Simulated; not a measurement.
# Phonon dispersion of Na

Sodium (Na), cubic, space group Im3̄m (No. 229), with a = 4.195 Å. The phonons were computed with PBE from force constants that density-functional perturbation theory gave on 4 × 4 × 4 wavevectors (a plane-wave cutoff of 420 eV and 16 × 16 × 16 k-points), at the computed lattice constants. The density of states is smoothed a little.

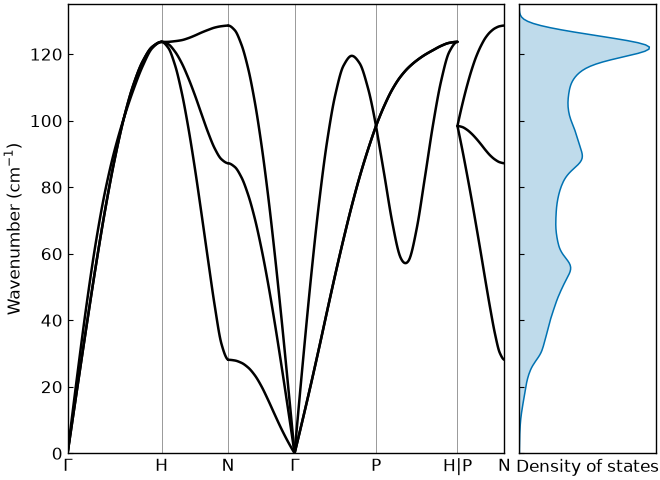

The top of the dispersion is 129 cm⁻¹, reached at N. The density of states peaks near 122 cm⁻¹; half of all modes lie below 90.0 cm⁻¹. Along Γ–P, for example, the two lowest branches coincide: they are the transverse acoustic pair, which reaches 98.4 cm⁻¹ at P. At 300 K the thermal energy kT corresponds to 209 cm⁻¹; the harmonic heat capacity then reaches 98 % of the classical 3R per mole of atoms.

```
point  frequencies (cm⁻¹)
    Γ            0.0 (3×)
    H            124 (3×)
    N     28.1, 87.2, 129
    P           98.4 (3×)
```

Measured cost: 74 s on 4 threads of Arm Neoverse V2, shared host (DFPT phonons, PBE, Na, 1 atom, k-mesh 16×16×16, cutoff 420 eV, q-mesh 4×4×4).
